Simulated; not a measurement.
# ESR parameters of Ba2Cu(PO4)2

Wanted: g and the hyperfine couplings of Ba2Cu(PO4)2. Measured values stand at the end.

Main program and level: unnamed code; DFT, PBE+U, plane-wave PAW, PAW set soft_2, collinear spin, scalar-relativistic.

Report form: the programs' logs are mostly left out.

## 1. Set-up

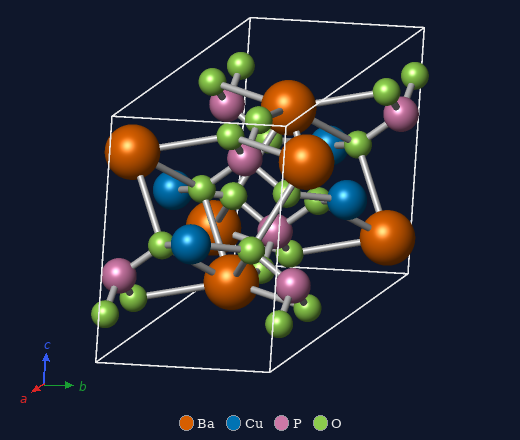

Start, viewed slightly off an axis; barium orange, copper blue, phosphorus pink, oxygen green. This picture shows the conventional cell, with its axes. Some periodic images of atoms are drawn too.

The structure is a relaxed one from the Materials Project, so its cell can be off by a few per cent.

The primitive cell that is run holds one Cu ion, whose images are parallel to it.

## 2. The main run

One collinear run gives the spin density, also at the nuclei; a second pass then couples the two spin channels by spin-orbit coupling for several directions of the moment, which gives orbital moments and direction energies. U = 5 eV on Cu is meant to offset the tendency of semilocal functionals to spread the spin.

The input, input.yaml:

```yaml
crystal:
  lattice:
    - [6.1174097331, -2.57168958, 0.0]
    - [6.1174097331, 2.57168958, 0.0]
    - [-1.8716624189, 0.0, 6.6578749769]
  atoms:
    - { symbol: Ba, position: [0.17358797, 0.17358797, 0.21515299] }
    - { symbol: Ba, position: [0.82641203, 0.82641203, 0.78484701] }
    - { symbol: Cu, position: [0.5, 0.5, 0.5], spin: 1.0 }
    - { symbol: P, position: [0.13273214, 0.13273214, 0.701389] }
    - { symbol: P, position: [0.86726786, 0.86726786, 0.298611] }
    - { symbol: O, position: [0.2542845, 0.2542845, 0.84053763] }
    - { symbol: O, position: [0.95314137, 0.95314137, 0.1770632] }
    - { symbol: O, position: [0.04685863, 0.04685863, 0.8229368] }
    - { symbol: O, position: [0.7457155, 0.7457155, 0.15946237] }
    - { symbol: O, position: [0.36483697, 0.8775571, 0.56313542] }
    - { symbol: O, position: [0.1224429, 0.63516303, 0.43686458] }
    - { symbol: O, position: [0.63516303, 0.1224429, 0.43686458] }
    - { symbol: O, position: [0.8775571, 0.36483697, 0.56313542] }
magnetization:
  spin_polarized: true
kpoints:
  mp_grid: { grid: [3, 3, 3] }
scf:
  lower_state_search: "off"
  occupations: { method: fermi_dirac, width: 0.01 }
hamiltonian:
  xc: pbe
  hubbard: [{ species: Cu, l: d, u_eff: 5 }]
output:
  efg:
    contact_densities: true
    quadrupole_moments_barn: { Ba: 0.236, Cu: -0.22, O: -0.02558 }
  forces: true
  eigenstates:
    nscf_kmesh: { grid: [3, 3, 3] }
    top_band: c97
    magnetocrystalline_anisotropy:
      directions: [[1, 0, 0], [0, 1, 0], [0, 0, 1], [1, 1, 0], [1, 0, 1], [0, 1, 1]]
# [... lines on directions and stored grids left out ...]
```

On the command line:

```
> dft run input.yaml --threads 4 --pin off --max-ram 8192MiB --backend cpu --events-out ev --progress --plain --runs-dir out
```

Wall time 67 s (4 threads of Arm Neoverse V2, shared host); peak memory 1.2 GiB.

The cell carries 1.00 μB, S = 1/2 on each ion. Cu (atom 3) has 4 O at 1.94 Å round it and 0.66 μB in its sphere.

From the anisotropy table, summed over the spheres:

```
direction  energy (meV)  orbital moment (μB)  on atom 3 (μB)
  [1 0 0]        0.0000               0.0449          0.0469
  [0 1 0]       -0.1028               0.0328          0.0355
  [0 0 1]        0.5357               0.1027          0.1093
  [1 1 0]       -0.0514               0.0388          0.0412
  [1 0 1]        0.0144               0.0480          0.0497
  [0 1 1]        0.2160               0.0677          0.0724
```

With g(n) = 2.0023 + L(n)/S, L and S summed over the cell's ions (S = 1/2), fitted to a symmetric tensor and averaged over the point group, the principal values are:

```
     g  axis x  axis y  axis z
2.0679    0.00    1.00    0.00
2.0724    0.93    0.00    0.36
2.2275   -0.36    0.00    0.93
```

For S = 1/2 there is no zero-field splitting, so the direction energies aren't used.

Contact couplings, A_iso = (4μ₀/3h) μB g_N μN ρ_s(0)/2S, with the ion's S:

```
atom  nucleus  atoms with this value  A_iso (MHz)
   3     ⁶³Cu                      1       -277.2
  10      ¹⁷O                      4        -47.4
   4      ³¹P                      2          8.6
   6      ¹⁷O                      2         -2.1
   1    ¹³⁷Ba                      2         -1.7
   7      ¹⁷O                      2          0.6
```

The ion's own value rests on core polarisation and comes out too small in this program at this level.

## 3. Levels and settings side by side

No level is known beforehand to be right for these quantities, so the functional, U, numerical settings, the datasets and the positions are varied. All functionals run on PAW datasets made for PBE.

Times are on 4 threads of Arm Neoverse V2, shared host.

```
                                 run   mesh     time  moment (μB)      g₁      g₂      g₃  A_iso ⁶³Cu (MHz)  A_iso ¹⁷O (MHz)
                       PBE+U Cu 5 eV  3×3×3     67 s         1.00  2.0679  2.0724  2.2275            -277.2            -47.4
                                 PBE  3×3×3     70 s         1.00  2.0581  2.0630  2.2021            -296.5            -48.8
                                 LDA  3×3×3     31 s         1.00  2.0610  2.0670  2.2257            -252.5            -47.9
                       PBE+U Cu 3 eV  3×3×3     70 s         1.00  2.0632  2.0679  2.2157            -283.7            -48.2
                     PBE+U Cu 7.5 eV  3×3×3     70 s         1.00  2.0764  2.0808  2.2481            -270.4            -45.5
    PBE+U Cu 5 eV, relaxed positions  3×3×3     70 s         1.00  2.0693  2.0743  2.2308            -276.9            -43.9
         PBE+U Cu 5 eV, coarser mesh  2×2×2     60 s         1.00  2.0681  2.0727  2.2283            -277.2            -46.6
           PBE+U Cu 5 eV, finer mesh  5×5×3  1.7 min         1.00  2.0679  2.0725  2.2276            -277.2            -47.5
PBE+U Cu 5 eV, 50 % more empty bands  3×3×3     77 s         1.00  2.0675  2.0721  2.2265            -277.2            -47.4
        PBE+U Cu 5 eV, cutoff 750 eV  3×3×3     99 s         1.00  2.0678  2.0724  2.2274            -276.4            -47.4
        PBE+U Cu 5 eV, cutoff 350 eV  3×3×3     64 s         1.00  2.0676  2.0722  2.2267            -276.4            -47.3
     PBE+U Cu 5 eV, smearing 0.05 eV  3×3×3     67 s         1.00  2.0679  2.0724  2.2275            -277.2            -47.4
                    PBEsol+U Cu 5 eV  3×3×3     70 s         1.00  2.0692  2.0742  2.2387            -281.2            -47.3
         PBE+U Cu 5 eV, JTH datasets  3×3×3  1.8 min         1.00  2.0689  2.0720  2.2291            -273.0            -47.4
                               HSE06  2×2×2     59 s         1.00       -       -       -            -430.3            -51.8
```

## 4. What goes wrong with a bad setting

One setting is now spoilt on purpose, to see whether the program objects and how far the results move.

input.yaml, as its differences from that of step 2:

```diff
@@ -29,2 +29,3 @@
   hubbard: [{ species: Cu, l: d, u_eff: 5 }]
+  pseudopotentials: { kind: nc }
 output:
@@ -39,2 +40 @@
       directions: [[1, 0, 0], [0, 1, 0], [0, 0, 1], [1, 1, 0], [1, 0, 1], [0, 1, 1]]
-# [... lines on directions and stored grids left out ...]
```

Elapsed: 0.02 s, on 4 threads; peak memory 0.033 GiB.

The program refused the input. The fault: these files carry no all-electron waves for contact densities or the pass. The fix: use PAW datasets.

## 5. Comparison with measurements

```
                      quantity  measured             calculated            run                      agreement
mean of the principal g values  2.15 [1]  2.123 (2.125 relaxed)  PBE+U Cu 5 eV  81 % of the shift from 2.0023
```

[1] EPR powder spectra; “Study of one-dimensional nature of (Sr,Ba)2Cu(PO4)2 and BaCuP2O7 via 31P NMR” (2004; arxiv:cond-mat/0408530). In a concentrated magnet the measured line also shifts with demagnetisation and short-range order, most at low temperature and high field.

## 6. What came out

| Quantity | Value |
| --- | --- |
| spin | S = 1/2 on Cu (as for Cu²⁺ d⁹), 4 O at 1.94 Å |
| g | 2.0679, 2.0724, 2.2275 |
| A_iso on Cu, atom 3 | -277.2 MHz (⁶³Cu), unsettled: -430.3 to -252.5 over the runs |
| A_iso on O, atom 10 | -47.4 MHz (¹⁷O) |
| A_iso on P, atom 4 | 8.6 MHz (³¹P), unsettled: 4.5 to 10.0 over the runs |
| A_iso on O, atom 6 | -2.1 MHz (¹⁷O) |

As a paramagnet of local spins, Ba2Cu(PO4)2 has S = 1/2 on each ion and g = 2.0679, 2.0724, 2.2275 (PBE+U Cu 5 eV); the run puts the contact coupling on Cu at -277 MHz. Against experiment the mean of the principal g values is off by -0.027. The shift is positive: in a shell more than half full the orbital moment adds to the spin. One large and two small shifts mark a hole in the d(x²−y²) orbital of a flat or pyramidal site. The mean g shift is +0.105 at U = 0 eV, +0.113 at U = 3 eV, +0.120 at U = 5 eV and +0.133 at U = 7.5 eV. The changes tried in mesh, the number of bands, cutoff and smearing move g by 0.0010 at most. Over the levels the principal g values move by up to 0.0461. Other datasets (JTH, at their own cutoff of 1380 eV) move it by 0.0016. The hybrid run has a coarser mesh, so its couplings may mix the effects of exchange and sampling. Relaxing moves the coupling on P (atom 4) from 8.6 to 4.5 MHz, so it isn't settled. Relaxing the positions moves the mean g by +0.0022. Forces of up to 0.9 eV/Å remain on the given positions, so the site's shape, and with it g and the couplings, may be off. Orbital moments are counted in the atomic spheres alone, and such calculations usually give late ions like this one too small a g shift. The contact coupling of a d ion comes from core polarisation, which the runs underestimate, at times by more than half, by the functional and perhaps by the program's treatment of the core; the orbital part of the hyperfine coupling isn't included. Contact couplings are scalar-relativistic, without spin-orbit terms, which matters on the heavy nuclei. The parallel pattern is a device, not a claim about the crystal's order. In it the couplings also hold the fields sent by neighbouring ions, which cancel in part in other patterns, so they aren't those of a dilute ion.

Not shown: 2 runs that ended in an error, 1 run that was refused and 1 run that did not converge.

[Logs are printed without paths, hosts, clocks, repeated set-up lines and the standing remarks that a program may print on its own settings, such as how far it seeks lower states.]

[Hosts, paths, dates, database ids (printed as entryN), source tags and the programs' standing remarks are cut or masked in the printed files.]

[A later check with an all-electron program, on Mn²⁺ in one crystal, gave about the same coupling, so for Mn the shortfall against experiment is probably not the program's treatment of the core; other ions were not checked so.]
